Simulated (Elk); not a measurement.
# Optical spectrum of AlP, level by level

Aim: to see which settings the spectrum of AlP depends on, and what each costs. The cell comes from an older database entry, whose edges can differ from later determinations, mostly by under a per cent.

Program: Elk 11.2.3 (patched build). Level of theory: DFT, PBE, all-electron APW+lo, Dirac cores, scalar-relativistic bands, independent-particle optical response without local fields. Results are calculated unless marked as measured.

The database entry behind the starting cell differs from later determinations by our own check (0.1 to 0.3 % short, probably kX units), so it need not match the best structure at ambient conditions.

**1. Set-up**

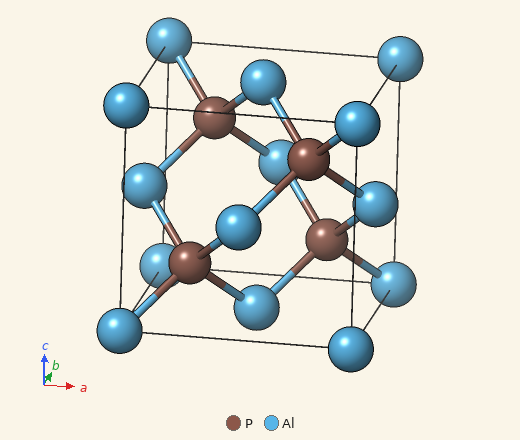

The cell as given, slightly off an axis (phosphorus brown, aluminium blue). This picture shows the conventional cell, with its axes. Bonds to atoms that aren't drawn are left out. Some periodic images of atoms are drawn too.

**2. Ground state**

The self-consistent density comes first; it also tells whether there is a gap, which decides the occupations and the need for a Drude term.

This step: DFT, PBE, all-electron APW+lo, Dirac cores, scalar-relativistic bands, ground state (Elk 11.2.3 (patched build)).

elk.in reads:

```
tasks
  0
  120

xctype
  20

nempty
  12

lorbcnd
  .true.

rgkmax
  7.0

swidth
  0.0018375

maxscl
  100

epsengy
  1e-05

sppath
  './'

avec
  0.000000000000 5.150448552668 5.150448552668
  5.150448552668 0.000000000000 5.150448552668
  5.150448552668 5.150448552668 0.000000000000

atoms
  2
  'P.in'
  1
  0.750000000000 0.750000000000 0.750000000000   0.000 0.000 0.000
  'Al.in'
  1
  0.000000000000 0.000000000000 0.000000000000   0.000 0.000 0.000

ngridk
  11 11 11
```

Command:

```
OMP_NUM_THREADS=4 elk
```

Numbers of over 12 decimals in the logs are rounded to 6 here.

The log of the run:

```text
┌─────────────────────────┐
│ Elk code version 11.2.3 │
└─────────────────────────┘

All units are atomic (Hartree, Bohr, etc.)

┌─────────────────────────────────────────────────┐
│ Ground-state run starting from atomic densities │
└─────────────────────────────────────────────────┘

Lattice vectors :
   0.000000000       5.150448553       5.150448553
   5.150448553       0.000000000       5.150448553
   5.150448553       5.150448553       0.000000000

Reciprocal lattice vectors :
 -0.6099648645      0.6099648645      0.6099648645
[...]
species : 1 (P)
   atom 1                    :    13.49551023     (  0.3187587204E-03)
  species : 2 (Al)
   atom 1                    :    11.28497422     (  0.4737277317E-03)
 total in muffin-tins        :    24.78048445
 total calculated charge     :    27.99906421
 total charge                :    28.00000000
 error                       :   0.9357947924E-03

┌──────────────────────────────┐
│ Self-consistent loop stopped │
└──────────────────────────────┘

Warning : core states of species 1 leak from the muffin-tin :   0.3187587204E-03

Warning : core states of species 2 leak from the muffin-tin :   0.4737277317E-03

Wrote STATE.OUT
[key lines of the parts left out:]
total energy                :     -584.96648117709
```

Elapsed: 13 s, on 4 threads of Arm Neoverse V2, shared host; peak memory 0.09 GiB; 47 s of CPU time.

Numbers from this step:

```
total energy           : -585.0 Ha
Fermi energy           : 5.159 eV
DOS at the Fermi level : 3.88e-8 states/eV/cell
gap on the k-mesh      : 1.631 eV
direct gap on the mesh : 3.344 eV
```

There is a gap, 1.63 eV on this mesh (points off the mesh can give less), so no carriers' term is needed.

**3. Independent particles**

With the density converged, the vertical transitions are summed over the zone.

This step: DFT, PBE, all-electron APW+lo, Dirac cores, scalar-relativistic bands, independent-particle optical response without local fields (Elk 11.2.3 (patched build)).

Changes to elk.in since step 2:

```diff
@@ -1,4 +1,6 @@
 tasks
-  0
-  120
+  121
+
+optcomp
+  1 1
 
@@ -17,9 +19,7 @@
 swidth
-  0.0018375
+  0.0055124
 
-maxscl
-  100
-
-epsengy
-  1e-05
+wplot
+  400 100 0
+  0.0 0.51449
```

Command:

```
OMP_NUM_THREADS=4 elk
```

The log of the run:

```text
┌─────────────────────────────────┐
│ Elk code version 11.2.3 started │
└─────────────────────────────────┘

Info(readinput): the functional depends on the density's gradient
 muffin-tin radial points multiplied by    2.00000
 (not where nrmtscf is given)

┌────────────────────┐
│ Current task : 121 │
└────────────────────┘

Info(findsymcrys): atomic basis shift (lattice) :
  0.2500000000      0.2500000000      0.2500000000
See GEOMETRY.OUT for new atomic positions

Info(dielectric):
 dielectric tensor written to EPSILON_ij.OUT
 optical conductivity written to SIGMA_ij.OUT
 for components
  i = 1, j = 1

┌──────────────────┐
│ Elk code stopped │
└──────────────────┘
```

Wall time 1 s (4 threads); peak memory 0.04 GiB.

Numbers from this step:

| Quantity | Value |
| --- | --- |
| electronic dielectric constant ε∞, mean over x, y and z (by symmetry where fewer were run) | 8.591 |
| main peak of Im epsilon, first axis | 4.509 eV |

Values under the direct gap are tails of Lorentzian lines. Im ε, E ∥ x against photon energy; read off at these points:

```
photon energy (eV)  Im ε, E ∥ x
               0.0            0
               1.0        0.106
               2.0        0.300
               3.0         1.08
               4.0         14.3
               4.5         26.0
               5.0         19.0
               5.6         16.6
               6.0         8.51
               7.0         4.97
               8.0         3.83
               9.0         2.14
              10.0         1.40
              11.0        0.712
              12.0        0.639
              13.0        0.342
```

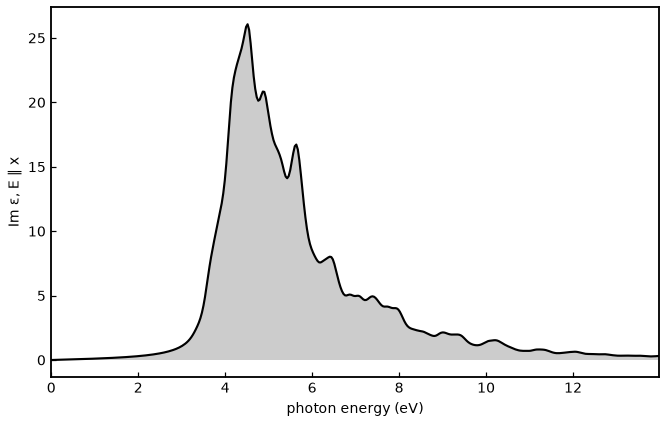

Im ε, E ∥ x against photon energy.

The Im ε, E ∥ x has its highest peak at 4.51 eV. 

**4. Scissors of 0.25 eV**

The gap is opened by hand; the transitions move up and the static response falls.

Changes to elk.in since step 3:

```diff
@@ -25,2 +25,5 @@
 
+scissor
+  0.009187
+
 sppath
```

Command:

```
OMP_NUM_THREADS=4 elk
```

The log of the run:

```text
┌─────────────────────────────────┐
│ Elk code version 11.2.3 started │
└─────────────────────────────────┘

Info(readinput): the functional depends on the density's gradient
 muffin-tin radial points multiplied by    2.00000
 (not where nrmtscf is given)

┌────────────────────┐
│ Current task : 121 │
└────────────────────┘

Info(findsymcrys): atomic basis shift (lattice) :
  0.2500000000      0.2500000000      0.2500000000
See GEOMETRY.OUT for new atomic positions

Info(dielectric):
 dielectric tensor written to EPSILON_ij.OUT
 optical conductivity written to SIGMA_ij.OUT
 for components
  i = 1, j = 1

┌──────────────────┐
│ Elk code stopped │
└──────────────────┘
```

It took 1.1 s on 4 threads; peak memory 0.04 GiB.

This step gave:

| Property | Result |
| --- | --- |
| electronic dielectric constant ε∞, mean over x, y and z (by symmetry where fewer were run) | 8.230 |
| main peak of Im epsilon, first axis | 4.758 eV |

The runs together. Table of Im ε by photon energy; read off at these points:

```
photon energy (eV)  base run  scissors of 0.25 eV
              0.00         0                    0
              0.50    0.0493               0.0419
              1.00     0.106               0.0897
              1.50     0.182                0.151
              2.00     0.300                0.242
              2.50     0.518                0.396
              3.00      1.08                0.725
              3.50      4.22                 1.93
              4.00      14.3                 9.33
              4.50      26.0                 22.7
              4.76      20.1                 26.1
              5.00      19.0                 20.2
              5.50      14.8                 15.9
              5.63      16.7                 14.4
              6.00      8.51                 14.1
              6.50      7.56                 7.69
              7.00      4.97                 5.03
              7.50      4.65                 4.68
              8.00      3.83                 4.13
              8.50      2.24                 2.49
              9.00      2.14                 1.91
              9.50      1.68                 1.98
             10.00      1.40                 1.16
             10.50      1.07                 1.52
             11.00     0.712                0.751
             11.50     0.622                0.817
             12.00     0.639                0.549
             12.50     0.453                0.499
             13.00     0.342                0.445
             13.50     0.333                0.341
```

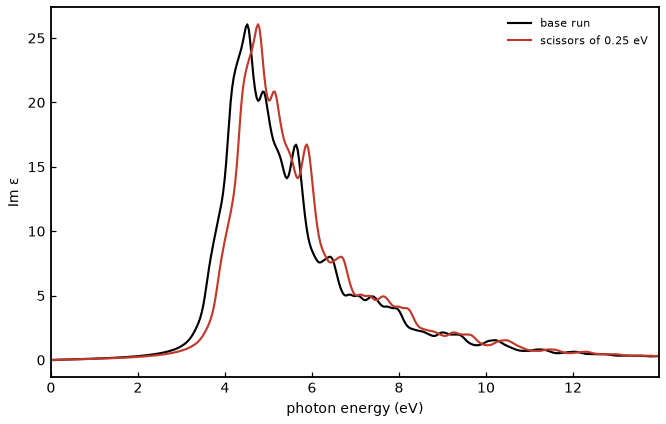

Im ε, plotted against photon energy.

ε∞ goes from 8.59 to 8.23 and the main peak goes from 4.51 to 4.76 eV, at about the same cost with the bands' step included (this step alone took 1.1 s, against 1 s).

The Im ε (base run) has its highest peak at 4.51 eV. 

**5. Scissors of 0.5 eV**

Changes to elk.in since step 4:

```diff
@@ -26,3 +26,3 @@
 scissor
-  0.009187
+  0.018375
```

Command:

```
OMP_NUM_THREADS=4 elk
```

The log of the run:

```text
┌─────────────────────────────────┐
│ Elk code version 11.2.3 started │
└─────────────────────────────────┘

Info(readinput): the functional depends on the density's gradient
 muffin-tin radial points multiplied by    2.00000
 (not where nrmtscf is given)

┌────────────────────┐
│ Current task : 121 │
└────────────────────┘

Info(findsymcrys): atomic basis shift (lattice) :
  0.2500000000      0.2500000000      0.2500000000
See GEOMETRY.OUT for new atomic positions

Info(dielectric):
 dielectric tensor written to EPSILON_ij.OUT
 optical conductivity written to SIGMA_ij.OUT
 for components
  i = 1, j = 1

┌──────────────────┐
│ Elk code stopped │
└──────────────────┘
```

Elapsed: 1.1 s, on 4 threads; peak memory 0.04 GiB.

This step gave:

| Property | Result |
| --- | --- |
| electronic dielectric constant ε∞, mean over x, y and z (by symmetry where fewer were run) | 7.902 |
| main peak of Im epsilon, first axis | 5.008 eV |

The runs together. The Im ε by photon energy; read off at these points:

```
photon energy (eV)  base run  scissors of 0.5 eV
               0.0         0                   0
               1.0     0.106              0.0765
               2.0     0.300               0.199
               3.0      1.08               0.529
               4.0      14.3                4.24
               4.5      26.0                14.3
               5.0      19.0                26.0
               5.6      16.6                17.2
               6.0      8.51                14.8
               7.0      4.97                7.58
               8.0      3.83                4.65
               9.0      2.14                2.24
              10.0      1.40                1.68
              11.0     0.712                1.07
              12.0     0.639               0.623
              13.0     0.342               0.454
```

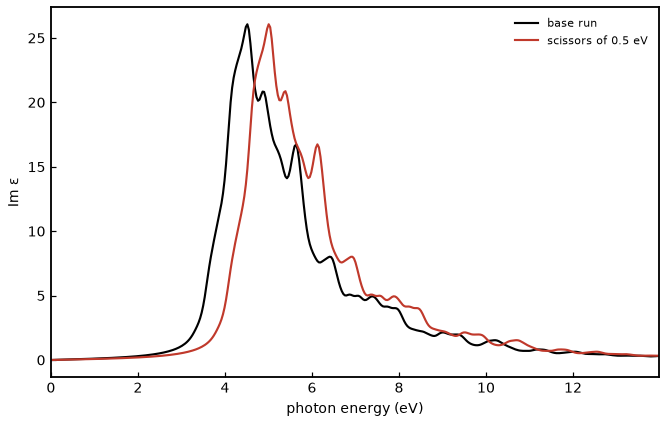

Im ε against photon energy.

ε∞ goes from 8.59 to 7.90 and the main peak goes from 4.51 to 5.01 eV, at about the same cost with the bands' step included (this step alone took 1.1 s, against 1 s).

The Im ε (base run) has its highest peak at 4.51 eV. 

**6. Scissors of 0.75 eV**

A scissors shift moves all empty bands up rigidly, as a cheap stand-in for the quasiparticle correction.

Changes to elk.in since step 5:

```diff
@@ -26,3 +26,3 @@
 scissor
-  0.018375
+  0.027562
```

Command:

```
OMP_NUM_THREADS=4 elk
```

The log of the run:

```text
┌─────────────────────────────────┐
│ Elk code version 11.2.3 started │
└─────────────────────────────────┘

Info(readinput): the functional depends on the density's gradient
 muffin-tin radial points multiplied by    2.00000
 (not where nrmtscf is given)

┌────────────────────┐
│ Current task : 121 │
└────────────────────┘

Info(findsymcrys): atomic basis shift (lattice) :
  0.2500000000      0.2500000000      0.2500000000
See GEOMETRY.OUT for new atomic positions

Info(dielectric):
 dielectric tensor written to EPSILON_ij.OUT
 optical conductivity written to SIGMA_ij.OUT
 for components
  i = 1, j = 1

┌──────────────────┐
│ Elk code stopped │
└──────────────────┘
```

It took 1 s on 4 threads; peak memory 0.04 GiB.

Numbers from this step:

```
electronic dielectric constant ε∞, mean over x, y and z (by symmetry where fewer were run) : 7.604
main peak of Im epsilon, first axis                                                        : 5.259 eV
```

The runs together. Im ε against photon energy; read off at these points:

```
photon energy (eV)  base run  scissors of 0.75 eV
               0.0         0                    0
               1.0     0.106               0.0659
               2.0     0.300                0.166
               3.0      1.08                0.406
               4.0      14.3                 1.94
               4.5      26.0                 9.33
               5.0      19.0                 22.7
               5.2      16.3                 25.4
               5.6      16.6                 20.7
               6.0      8.51                 15.9
               7.0      4.97                 7.69
               8.0      3.83                 4.68
               9.0      2.14                 2.49
              10.0      1.40                 1.98
              11.0     0.712                 1.52
              12.0     0.639                0.818
              13.0     0.342                0.501
```

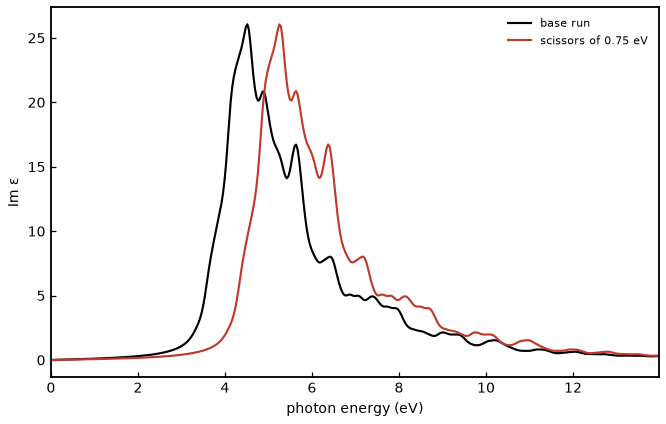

Im ε, plotted against photon energy.

ε∞ goes from 8.59 to 7.60 and the main peak goes from 4.51 to 5.26 eV, at about the same cost with the bands' step included (this step alone took 1 s, against 1 s).

The Im ε (base run) has its highest peak at 4.51 eV. 

**7. Scissors of 1 eV**

Changes to elk.in since step 6:

```diff
@@ -26,3 +26,3 @@
 scissor
-  0.027562
+  0.036749
```

Command:

```
OMP_NUM_THREADS=4 elk
```

The log of the run:

```text
┌─────────────────────────────────┐
│ Elk code version 11.2.3 started │
└─────────────────────────────────┘

Info(readinput): the functional depends on the density's gradient
 muffin-tin radial points multiplied by    2.00000
 (not where nrmtscf is given)

┌────────────────────┐
│ Current task : 121 │
└────────────────────┘

Info(findsymcrys): atomic basis shift (lattice) :
  0.2500000000      0.2500000000      0.2500000000
See GEOMETRY.OUT for new atomic positions

Info(dielectric):
 dielectric tensor written to EPSILON_ij.OUT
 optical conductivity written to SIGMA_ij.OUT
 for components
  i = 1, j = 1

┌──────────────────┐
│ Elk code stopped │
└──────────────────┘
```

Run time: 1.1 s. Hardware: 4 threads; peak memory 0.04 GiB; 4.2 s of CPU time.

This step gave:

| Quantity | Value |
| --- | --- |
| electronic dielectric constant ε∞, mean over x, y and z (by symmetry where fewer were run) | 7.331 |
| main peak of Im epsilon, first axis | 5.509 eV |

The runs together. Table of Im ε by photon energy; read off at these points:

```
photon energy (eV)  base run  scissors of 1 eV
               0.0         0                 0
               1.0     0.106            0.0572
               2.0     0.300             0.141
               3.0      1.08             0.322
               4.0      14.3              1.10
               4.5      26.0              4.25
               5.0      19.0              14.3
               5.5      14.8              26.0
               5.6      16.6              24.0
               6.0      8.51              19.0
               7.0      4.97              8.51
               8.0      3.83              4.98
               9.0      2.14              3.84
              10.0      1.40              2.14
              11.0     0.712              1.41
              12.0     0.639             0.714
              13.0     0.342             0.640
```

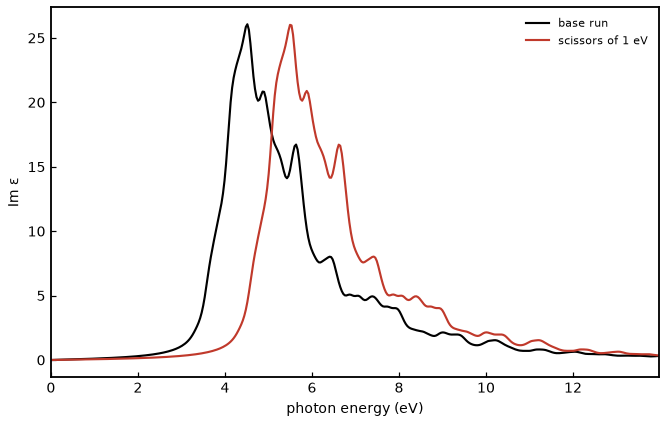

Im ε, plotted against photon energy.

ε∞ goes from 8.59 to 7.33 and the main peak goes from 4.51 to 5.51 eV, at about the same cost with the bands' step included (this step alone took 1.1 s, against 1 s).

The Im ε (base run) has its highest peak at 4.51 eV. 

**8. Scissors of 1.5 eV**

Changes to elk.in since step 7:

```diff
@@ -26,3 +26,3 @@
 scissor
-  0.036749
+  0.055124
```

Command:

```
OMP_NUM_THREADS=4 elk
```

The log of the run:

```text
┌─────────────────────────────────┐
│ Elk code version 11.2.3 started │
└─────────────────────────────────┘

Info(readinput): the functional depends on the density's gradient
 muffin-tin radial points multiplied by    2.00000
 (not where nrmtscf is given)

┌────────────────────┐
│ Current task : 121 │
└────────────────────┘

Info(findsymcrys): atomic basis shift (lattice) :
  0.2500000000      0.2500000000      0.2500000000
See GEOMETRY.OUT for new atomic positions

Info(dielectric):
 dielectric tensor written to EPSILON_ij.OUT
 optical conductivity written to SIGMA_ij.OUT
 for components
  i = 1, j = 1

┌──────────────────┐
│ Elk code stopped │
└──────────────────┘
```

The job ended after 1 s (4 threads; peak memory 0.04 GiB; 4.2 s of CPU time).

Read-outs, printed or worked out from the files:

* electronic dielectric constant ε∞, mean over x, y and z (by symmetry where fewer were run): 6.850
* main peak of Im epsilon, first axis: 6.009 eV

The runs together. Table of Im ε by photon energy; read off at these points:

```
photon energy (eV)  base run  scissors of 1.5 eV
              0.00         0                   0
              0.50    0.0493              0.0211
              1.00     0.106              0.0440
              1.50     0.182              0.0707
              2.00     0.300               0.104
              2.50     0.518               0.150
              3.00      1.08               0.218
              3.50      4.22               0.329
              4.00      14.3               0.543
              4.50      26.0                1.10
              5.00      19.0                4.24
              5.50      14.8                14.3
              5.63      16.7                20.0
              6.00      8.51                26.0
              6.50      7.56                19.0
              7.00      4.97                14.8
              7.50      4.65                8.51
              8.00      3.83                7.57
              8.50      2.24                4.98
              9.00      2.14                4.66
              9.50      1.68                3.83
             10.00      1.40                2.24
             10.50      1.07                2.15
             11.00     0.712                1.68
             11.50     0.622                1.41
             12.00     0.639                1.08
             12.50     0.453               0.715
             13.00     0.342               0.625
             13.50     0.333               0.641
```

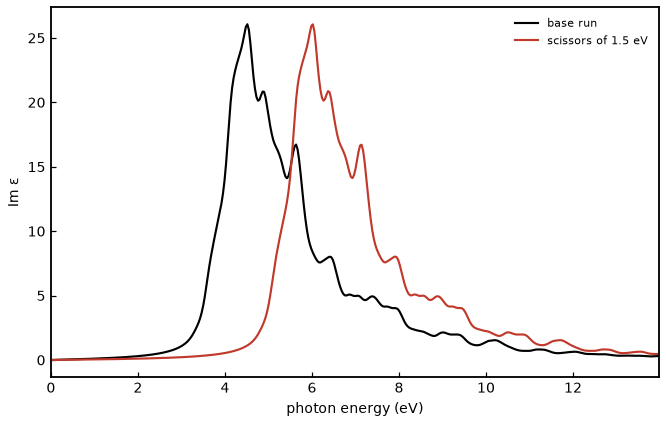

Im ε against photon energy.

ε∞ goes from 8.59 to 6.85 and the main peak goes from 4.51 to 6.01 eV, at about the same cost with the bands' step included (this step alone took 1 s, against 1 s).

The Im ε (base run) has its highest peak at 4.51 eV. 

(Continued in part 2 of 2.)

[Machine, clock and banner lines and Python warnings are left out of the logs.]

[Logs are printed without paths, hosts, clocks, repeated set-up lines and the standing remarks that a program may print on its own settings, such as how far it seeks lower states.]

[Hosts, paths, dates, database ids (printed as entryN), source tags and the programs' standing remarks are cut or masked in the printed files.]
